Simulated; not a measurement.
## GeS: single-point calculation

- system: GeS (slab, 4 atoms in the cell)
- method: DFT, PBE, dispersion d3bj, plane waves, PAW, no spin polarisation

The structure derives from an entry of the Crystallography Open Database.

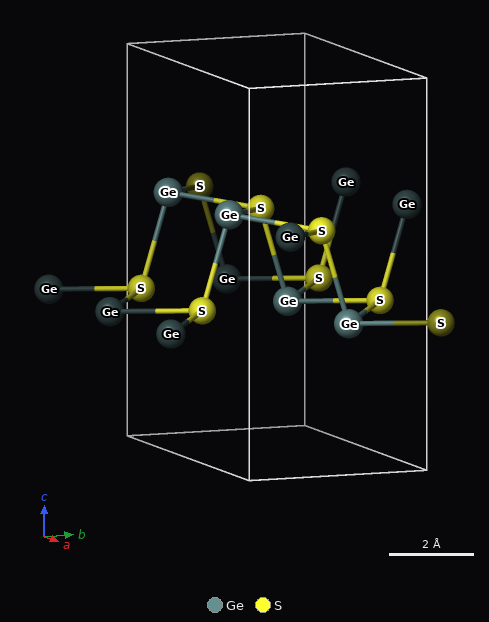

*The structure as given in the input (ball-and-stick view of the 2 × 1 repeat of the cell, with the vacuum cut short, seen slightly off an axis; neighbours outside the cell are drawn fainter). An atom can appear more than once, as a periodic image.*

Near neighbours in the periodic cell (some may lie outside the picture): Ge has 3 S at 2.39 to 2.55 Å; S has 3 Ge at 2.39 to 2.55 Å.

**The input**
```yaml
crystal:
  lattice:
    - [3.9470690047, 0.0, 0.0]
    - [0.0, 4.5789346534, 0.0]
    - [0.0, 0.0, 31.3507275191]
  atoms:
    - { symbol: Ge, position: [0.75, 0.6458333962, 0.4602930702] }
    - { symbol: S, position: [0.25, -0.0057915348, 0.466830894] }
    - { symbol: S, position: [0.75, 0.4942084652, 0.533169106] }
    - { symbol: Ge, position: [0.25, 0.1458333962, 0.5397069298] }
  periodic: [true, true, false]
basis:
  ecutwfc: 420
kpoints:
  mp_grid: { grid: [8, 6, 1] }
hamiltonian:
  xc: pbe
  dispersion: d3bj
scf:
  occupations: { method: gaussian, width: 0.02 }
  mixing: { preconditioner: kerker }
output:
  forces: true
  eigenvalues: true
  stress: true
```

Machine: 2 threads of Arm Neoverse V1, 24 GiB of memory available, shared host.

Launch command:
```bash
dft run input.yaml --threads 2 --pin off --max-ram 5120MiB --backend cpu --events-out ev --progress --plain --runs-dir out
```

**The program's output**
```
Engine: dft, aarch64-unknown-linux-gnu
Pseudopotentials: kind: paw
Pseudopotential: Ge, paw, valence charge 14, recommended cutoff 420 eV (normal), Ge.paw
Pseudopotential: S, paw, valence charge 6, recommended cutoff 420 eV (normal), S.paw
Functional definition: PBE
  parameter kappa = 0.804
  parameter beta = 0.06672455060314922
  exchange = pbe_x(kappa = kappa, mu = beta*pi^2/3)
  correlation = pbe_c(beta = beta)
Crystal: 4 atoms, lattice volume = 566.613 Å³
Basis set: ecut = 420 eV, 11083 PW (Γ), exchange–correlation on 54×64×432 points (8 copies of the dense FFT grid, shifted against one another)
Bands: 24, of which v1, the nominal top of the filled ones, is band 20 counted from 1 (19 counted from 0)
Symmetry: 4 space group operations
Space group: Pmn21 (ITA 31), of the structure as read, at distance tolerance 8.3e-5 Å
k-points: 20 of 48 (time reversal used)
Non-local potential: Ge, projectors of the file, l = 0: 2, l = 1: 2, l = 2: 3, l = 3: 1
Non-local potential: S, projectors of the file, l = 0: 2, l = 1: 2, l = 2: 2
PAW form: soft (Blöchl's): semilocal exchange-correlation on the pseudo side does not see the compensation charge
PAW one-centre angular grid: Ge, 590 points (default); XC on 64 Gauss nodes
PAW one-centre angular grid: S, 110 points (default); XC on 64 Gauss nodes
Initial density: superposition of atomic densities (neutral atoms: chi_scale 0, normalization atom), corrected by the library's trained network
Initial wavefunctions: pseudopotential atomic-orbital guess
Functional: x = pbe(κ = 0.804, μ = 0.2195149727645171), c = pbe(β = 0.06672455060314922)
SCF iter   1: F=—  HF=-10395.678443 eV  |F-HF|=—  |Δ(HF+E_count)|=         —  Δρ=8.39e-4  dr2=6.46e-3  ethr=1.77e-3  ⟨swp⟩=9.9  Hψ=2646  notcnv=0
SCF iter   2: F=—  HF=-10395.678027 eV  |F-HF|=—  |Δ(HF+E_count)|=   4.16e-4  Δρ=4.38e-4  dr2=1.31e-3  ethr=1.62e-5  ⟨swp⟩=3.0  Hψ=1343  notcnv=0
SCF iter   3: F=—  HF=-10395.678647 eV  |F-HF|=—  |Δ(HF+E_count)|=   6.20e-4  Δρ=1.57e-4  dr2=3.49e-4  ethr=3.29e-6  ⟨swp⟩=2.0  Hψ=937  notcnv=0
SCF iter   4: F=—  HF=-10395.678708 eV  |F-HF|=—  |Δ(HF+E_count)|=   6.13e-5  Δρ=7.49e-5  dr2=1.75e-4  ethr=8.71e-7  ⟨swp⟩=2.0  Hψ=884  notcnv=0
SCF iter   5: F=—  HF=-10395.678769 eV  |F-HF|=—  |Δ(HF+E_count)|=   6.04e-5  Δρ=3.25e-5  dr2=8.05e-5  ethr=4.37e-7  ⟨swp⟩=2.0  Hψ=568  notcnv=0
SCF iter   6: F=—  HF=-10395.678887 eV  |F-HF|=—  |Δ(HF+E_count)|=   1.18e-4  Δρ=1.90e-5  dr2=3.60e-5  ethr=2.01e-7  ⟨swp⟩=2.0  Hψ=558  notcnv=0
SCF iter   7: F=—  HF=-10395.678887 eV  |F-HF|=—  |Δ(HF+E_count)|=   5.04e-7  Δρ=1.26e-5  dr2=1.59e-5  ethr=9.01e-8  ⟨swp⟩=2.0  Hψ=620  notcnv=0
SCF iter   8: F=—  HF=-10395.678875 eV  |F-HF|=—  |Δ(HF+E_count)|=   1.25e-5  Δρ=1.17e-5  dr2=8.52e-6  ethr=3.98e-8  ⟨swp⟩=2.1  Hψ=645  notcnv=0
SCF iter   9: F=—  HF=-10395.678886 eV  |F-HF|=—  |Δ(HF+E_count)|=   1.13e-5  Δρ=6.46e-6  dr2=5.76e-6  ethr=2.13e-8  ⟨swp⟩=2.2  Hψ=632  notcnv=0
SCF iter  10: F=—  HF=-10395.678910 eV  |F-HF|=—  |Δ(HF+E_count)|=   2.44e-5  Δρ=4.33e-6  dr2=4.86e-6  ethr=1.44e-8  ⟨swp⟩=2.0  Hψ=568  notcnv=0
SCF iter  11: F=—  HF=-10395.678939 eV  |F-HF|=—  |Δ(HF+E_count)|=   2.89e-5  Δρ=3.16e-6  dr2=4.42e-6  ethr=1.22e-8  ⟨swp⟩=1.9  Hψ=547  notcnv=0
SCF iter  12: F=—  HF=-10395.678957 eV  |F-HF|=—  |Δ(HF+E_count)|=   1.82e-5  Δρ=3.63e-6  dr2=3.92e-6  ethr=1.10e-8  ⟨swp⟩=1.9  Hψ=540  notcnv=0
SCF iter  13: F=—  HF=-10395.678947 eV  |F-HF|=—  |Δ(HF+E_count)|=   1.00e-5  Δρ=3.97e-6  dr2=2.91e-6  ethr=9.79e-9  ⟨swp⟩=2.0  Hψ=566  notcnv=0
SCF iter  14: F=—  HF=-10395.678891 eV  |F-HF|=—  |Δ(HF+E_count)|=   5.67e-5  Δρ=8.45e-6  dr2=7.08e-7  ethr=7.28e-9  ⟨swp⟩=2.0  Hψ=589  notcnv=0
SCF iter  15: F=-10395.678992 eV  HF=-10395.678882 eV  |F-HF|=1.11e-4  |Δ(HF+E_count)|=   8.75e-6  Δρ=8.77e-6  dr2=7.38e-8  ethr=2.50e-10  ⟨swp⟩=6.2  Hψ=2556  notcnv=0
SCF iter  16: F=-10395.678992 eV  HF=-10395.678899 eV  |F-HF|=9.38e-5  |Δ(HF+E_count)|=   1.69e-5  Δρ=7.48e-6  dr2=2.67e-8  ethr=1.84e-10  ⟨swp⟩=3.8  Hψ=1882  notcnv=0
SCF 1 converged in 16 iterations: F = -10395.678992 eV  dr2 = 2.67e-8
  greatest PAW one-centre occupation: 0.998 electrons in one spin orbital (limit 2), on the Ge atom at site 3 (counted from 0), in its partial waves of l = 2
```

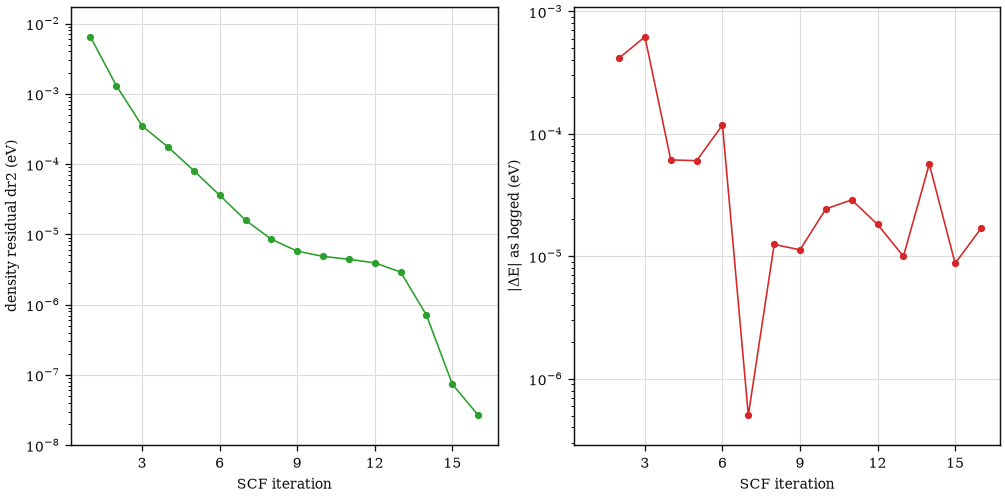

*Convergence of the self-consistent field: density residual dr2 and size of the energy change against the SCF iteration.*

The residual falls at every step.

```
SCF converged after 16 iterations
Free energy (F): -10395.678992 eV
Harris-Foulkes:  -10395.678899 eV  (|F-HF|=9.38e-5)
Internal energy: -10395.678992 eV  (E = F + TS)
E sigma→0 (E₀):  -10395.678992 eV
Fermi energy:    -4.386622 eV
--- Per-component energies (eV) ---
  E_band       = -794.152394
  E_kinetic    = 427.711307
  E_local      = -56511.537615  (includes V_loc(G=0)·N_el)
  E_nonlocal   = 884.868396
  E_hartree    = 27660.317523
  E_xc         = -342.219594
  E_vxc        = -299.183625  (∫ρ·V_xc dr)
  E_paw        = -5229.916851  (= ΣΔE_a)
  E_vpaw       = -616.615716  (= ΣTr[D̂ρ^β])
  E_aug_tail   = 0.000637  (compensation charges beyond the density's cutoff)
  E_ewald      = 22715.880545
  E_disp       = -0.783339  (pairwise vdW)
  E_smearing   = -0.000000  (= −TS)
  E_closure    = -0.000000  (closes the sum)
  Σ components = -10395.678992   (vs F -10395.678992, Δ=0.00e0)
--- Forces (eV/Å), atoms counted from 1 ---
  atom   1  Ge    -0.00000000    -0.00166648     0.00402550
  atom   2  S      0.00000000     0.00167377     0.00580177
  atom   3  S      0.00000000     0.00167377    -0.00580177
  atom   4  Ge    -0.00000000    -0.00166648    -0.00402550
  max |Σ_I F_I| component: 1.46e-5 eV/Å
--- 2D stress c σ (N/m, compression-positive) ---
       -3.278199      -0.000000      -0.000000
       -0.000000      -1.794470      -0.000000
        0.000000       0.000000       0.000000
  P = ½ c Tr σ = -2.5363 N/m
--- Band table (eV; the first three rows and the last of 20) ---
  k-point 0: bands = ["-29.3689", "-29.3663", "-29.3653", "-29.3632", "-29.3240", "-29.3143", "-29.3055", "-29.3013", "-29.2958", "-29.2917", "-18.6845", "-17.0750", "-12.7889", "-10.1849", "-8.9046", "-8.2942", "-8.1031", "-6.8515", "-6.1866", "-5.2737", "-2.8470", "-2.8193", "-2.3826", "-1.4587"]
  k-point 1: bands = ["-29.3688", "-29.3660", "-29.3657", "-29.3633", "-29.3233", "-29.3149", "-29.3052", "-29.3015", "-29.2955", "-29.2920", "-18.5783", "-17.1672", "-12.8164", "-10.7203", "-8.5388", "-8.1809", "-7.8419", "-6.9008", "-5.9220", "-5.5632", "-2.8561", "-2.8018", "-2.5033", "-1.6789"]
  k-point 2: bands = ["-29.3683", "-29.3665", "-29.3651", "-29.3636", "-29.3214", "-29.3166", "-29.3044", "-29.3022", "-29.2947", "-29.2927", "-18.2813", "-17.4478", "-12.7283", "-11.5928", "-7.9520", "-7.8700", "-7.2860", "-7.0940", "-6.1134", "-5.5872", "-3.4994", "-2.8182", "-1.9132", "-1.9101"]
  k-point 19: bands = ["-29.3723", "-29.3723", "-29.3586", "-29.3586", "-29.3191", "-29.3191", "-29.3043", "-29.3043", "-29.2917", "-29.2917", "-17.3469", "-17.3469", "-12.6578", "-12.6578", "-8.9533", "-8.9533", "-8.3873", "-8.3873", "-6.0599", "-6.0599", "-1.5512", "-1.5512", "-0.8897", "-0.8897"]
```

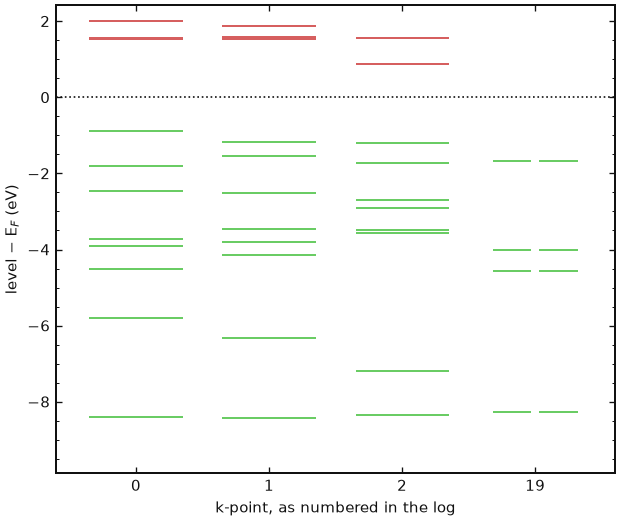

*Kohn–Sham levels near the Fermi level (dotted) at the few k-points that the log prints; levels within 0.02 eV of each other stand side by side.*

Among these points the highest filled and lowest empty levels are 1.77 eV apart, which is the gap on the mesh.

**Key numbers**

| quantity | value |
| --- | --- |
| outcome | converged |
| electrons treated | 40 |
| free energy | −10395.6790 eV |
| Fermi energy | −4.387 eV |
| gap on the k-point mesh | 1.77 eV |
| largest force (length of the vector) | 0.006 eV/Å |
| wall time | 21 s (CPU time 42 s) |
| peak memory | 0.68 GiB |

**Remarks**

Settings chosen away from the usual ones: scf.mixing.preconditioner set to kerker. The electronic state found may not be the lowest one.
